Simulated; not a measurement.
Ta: single-point calculation

- system: Ta (I4/mmm, 2 atoms in the cell)
- method: DFT, PBE, plane waves, PAW, no spin polarisation

The structure derives from a Materials Project entry. Figures and captions count atoms from 1; the log counts them from 0 in places.

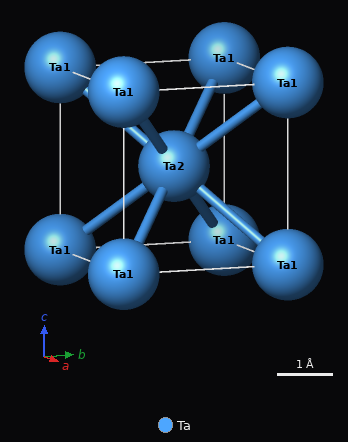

Figure 1. The structure as given in the input (ball-and-stick view of the cell of the calculation, seen slightly off an axis; atoms are numbered from 1 in the order of the input). Near neighbours in the crystal (not all of them lie inside the picture): Ta has 8 Ta at 2.86 Å.

**Input file**
```yaml
crystal:
  lattice:
    - [3.2526811422, 0.0, 0.0]
    - [0.0, 3.2526811422, 0.0]
    - [0.0, 0.0, 3.4047120911]
  atoms:
    - { symbol: Ta, position: [0.0, 0.0, 0.0] }
    - { symbol: Ta, position: [0.5, 0.5, 0.5] }
kpoints:
  mp_grid: { grid: [16, 16, 16] }
hamiltonian:
  xc: pbe
  pseudopotentials: { kind: paw, source: dft }
scf:
  occupations: { method: gaussian, width: 0.1 }
  initial_density: { chi_scale: 0.0 }
output:
  forces: true
  eigenvalues: true
  stress: true
```

Hardware: 1 thread of Arm Neoverse V2, 24 GiB of memory available, shared host.

Launch command:
```bash
dft run input.yaml --threads 1 --pin off --max-ram 2560MiB --backend cpu --events-out ev --progress --plain --runs-dir out
```

**Log**
```
Engine: dft, aarch64-unknown-linux-gnu
Pseudopotentials: kind: paw
Pseudopotential: Ta, paw, valence charge 27, recommended cutoff 520 eV (normal), Ta.paw
Functional definition: PBE
  parameter kappa = 0.804
  parameter beta = 0.06672455060314922
  exchange = pbe_x(kappa = kappa, mu = beta*pi^2/3)
  correlation = pbe_c(beta = beta)
Crystal: 2 atoms, lattice volume = 36.022 Å³
Basis set: ecut = 520 eV, 957 PW (Γ), exchange–correlation on 50×50×54 points (8 copies of the dense FFT grid, shifted against one another)
Bands: 33, of which v1, the nominal top of the filled ones, is band 27 counted from 1 (26 counted from 0)
Symmetry: 32 space group operations
Space group: I4/mmm (ITA 139), of the structure as read, at distance tolerance 3.3e-5 Å
k-points: 405 of 4096
Non-local potential: Ta, projectors of the file, l = 0: 3, l = 1: 3, l = 2: 2, l = 3: 3
PAW form: soft (Blöchl's): semilocal exchange-correlation on the pseudo side does not see the compensation charge
PAW one-centre angular grid: Ta, 590 points (default); XC on 96 Gauss nodes
Initial density: superposition of atomic densities (chi_scale 0, normalization cell)
Initial wavefunctions: pseudopotential atomic-orbital guess
Functional: x = pbe(κ = 0.804, μ = 0.2195149727645171), c = pbe(β = 0.06672455060314922)
SCF iter   1: F=—  HF=-33563.440968 eV  |F-HF|=—  |Δ(HF+E_count)|=         —  Δρ=4.36e-2  dr2=7.53e-1  ethr=3.10e-3  ⟨swp⟩=4.4  Hψ=42275  notcnv=0
preconditioner: auto → Kerker (q_TF=auto, 2.919 Å⁻¹)  [metal: Δε(μ)=0.017 eV  Ē_g=22.173 eV  σ=0.100 eV  W_gap=0.10  n_scr=18 (ndim 8)  ℏωp=43.7 eV  f_vac=0.000  D(μ)=2.58/eV (n_scr^D=26)]
SCF iter   2: F=—  HF=-33563.266574 eV  |F-HF|=—  |Δ(HF+E_count)|=   1.74e-1  Δρ=2.71e-2  dr2=2.71e-1  ethr=1.39e-3  ⟨swp⟩=3.0  Hψ=26987  notcnv=0  defer=505
SCF iter   3: F=—  HF=-33563.190544 eV  |F-HF|=—  |Δ(HF+E_count)|=   7.60e-2  Δρ=9.44e-3  dr2=3.24e-2  ethr=5.02e-4  ⟨swp⟩=2.0  Hψ=22699  notcnv=0  defer=505
SCF iter   4: F=—  HF=-33563.171612 eV  |F-HF|=—  |Δ(HF+E_count)|=   1.89e-2  Δρ=2.41e-3  dr2=9.44e-4  ethr=6.00e-5  ⟨swp⟩=2.0  Hψ=25720  notcnv=0  defer=505
SCF iter   5: F=—  HF=-33563.172669 eV  |F-HF|=—  |Δ(HF+E_count)|=   1.06e-3  Δρ=1.11e-3  dr2=4.79e-4  ethr=1.75e-6  ⟨swp⟩=2.0  Hψ=21243  notcnv=0  defer=505
SCF iter   6: F=—  HF=-33563.172642 eV  |F-HF|=—  |Δ(HF+E_count)|=   2.65e-5  Δρ=1.52e-4  dr2=5.77e-6  ethr=8.87e-7  ⟨swp⟩=2.0  Hψ=21137  notcnv=0  defer=505
SCF iter   7: F=—  HF=-33563.172652 eV  |F-HF|=—  |Δ(HF+E_count)|=   9.34e-6  Δρ=3.41e-5  dr2=2.42e-7  ethr=1.07e-8  ⟨swp⟩=2.0  Hψ=24091  notcnv=0  defer=504
SCF iter   8: F=-33563.172651 eV  HF=-33563.172651 eV  |F-HF|=1.43e-9  |Δ(HF+E_count)|=   2.89e-8  Δρ=4.07e-6  dr2=3.01e-9  ethr=1.85e-10  ⟨swp⟩=8.9  Hψ=57436  notcnv=0
SCF 1 converged in 8 iterations: F = -33563.172651 eV  dr2 = 3.01e-9
  greatest PAW one-centre occupation: 0.997 electrons in one spin orbital (limit 2), on the Ta atom at site 1 (counted from 0), in its partial waves of l = 3
SCF converged after 8 iterations
Free energy (F): -33563.172651 eV
Harris-Foulkes:  -33563.172651 eV  (|F-HF|=1.43e-9)
Internal energy: -33563.158751 eV  (E = F + TS)
E sigma→0 (E₀):  -33563.165701 eV
Entropy (-TS):   -0.013900 eV (-6.950 meV/atom)
Fermi energy:    22.756006 eV
--- Per-component energies (eV) ---
  E_band       = 9.745854
  E_kinetic    = 1023.690326
  E_local      = -17997.240546  (includes V_loc(G=0)·N_el)
  E_nonlocal   = 4948.225958
  E_hartree    = 5955.183907
  E_xc         = -1208.690027
  E_vxc        = -595.768892  (∫ρ·V_xc dr)
  E_paw        = -14717.293969  (= ΣΔE_a)
  E_vpaw       = 720.470026  (= ΣTr[D̂ρ^β])
  E_aug_tail   = 0.000124  (compensation charges beyond the density's cutoff)
  E_ewald      = -11567.034525
  E_smearing   = -0.013900  (= −TS)
  E_closure    = 0.000000  (closes the sum)
  Σ components = -33563.172651   (vs F -33563.172651, Δ=0.00e0)
--- Forces (eV/Å), atoms counted from 1 ---
  atom   1  Ta     0.00000000    -0.00000000     0.00000000
  atom   2  Ta     0.00000000    -0.00000000     0.00000000
  max |Σ_I F_I| component: 2.04e-28 eV/Å
--- Stress (GPa, compression-positive) ---
        4.880856       0.000000       0.000000
       -0.000000       4.880856       0.000000
        0.000000       0.000000      -0.024780
  P = ⅓ Tr σ = 3.2456 GPa (32.456 kbar)
--- Band table (eV; the first three rows and the last of 405) ---
  k-point 0: bands = ["-44.3631", "-44.1623", "-11.1701", "-11.0571", "-11.0571", "-10.2796", "-10.2732", "-10.2732", "3.8757", "3.8828", "3.8831", "3.8831", "3.8985", "3.9011", "3.9011", "3.9263", "3.9383", "3.9383", "3.9499", "3.9499", "3.9552", "3.9859", "14.8456", "18.8747", "19.0151", "23.3127", "23.3127", "23.8734", "26.3446", "27.1163", "29.4662", "29.6523", "29.6523"]
  k-point 1: bands = ["-44.3610", "-44.1640", "-11.1677", "-11.0495", "-11.0495", "-10.2951", "-10.2806", "-10.2806", "3.8766", "3.8833", "3.8839", "3.8839", "3.8982", "3.9015", "3.9015", "3.9256", "3.9380", "3.9380", "3.9494", "3.9494", "3.9544", "3.9847", "14.9280", "18.9336", "19.0592", "23.3127", "23.3127", "23.9119", "26.2018", "27.1480", "29.1527", "29.1527", "29.3827"]
  k-point 2: bands = ["-44.3548", "-44.1693", "-11.1601", "-11.0270", "-11.0270", "-10.3402", "-10.3026", "-10.3026", "3.8795", "3.8850", "3.8861", "3.8861", "3.8974", "3.9026", "3.9026", "3.9237", "3.9370", "3.9370", "3.9479", "3.9479", "3.9518", "3.9812", "15.1718", "19.0996", "19.1910", "23.3170", "23.3170", "24.0266", "25.8050", "27.2370", "28.2681", "28.2681", "29.1424"]
  k-point 404: bands = ["-44.2391", "-44.2391", "-10.8848", "-10.8848", "-10.8848", "-10.8848", "-10.8464", "-10.8464", "3.9085", "3.9085", "3.9086", "3.9086", "3.9086", "3.9086", "3.9236", "3.9236", "3.9248", "3.9248", "3.9248", "3.9248", "3.9306", "3.9306", "21.3418", "21.3418", "21.6072", "21.6072", "21.6072", "21.6072", "27.5206", "27.5206", "28.0658", "28.0658", "29.9844"]
```

**Results in brief**

- outcome: converged
- space group (tolerance 0.01 Å): I4/mmm (139)
- electrons treated: 54
- free energy: −33563.1727 eV
- Fermi energy: 22.756 eV
- gap on the k-point mesh: none (metallic)
- pressure: 3.25 GPa
- largest force (length of the vector): under 0.001 eV/Å
- wall time: 30 s
- peak memory: 0.64 GiB

**Notes**

Settings chosen away from the usual ones: scf.initial_density.chi_scale set to 0.0; hamiltonian.pseudopotentials set to {"kind": "paw", "source": "dft"}; basis.ecutwfc removed. Spin–orbit coupling is left out, which matters for Ta.
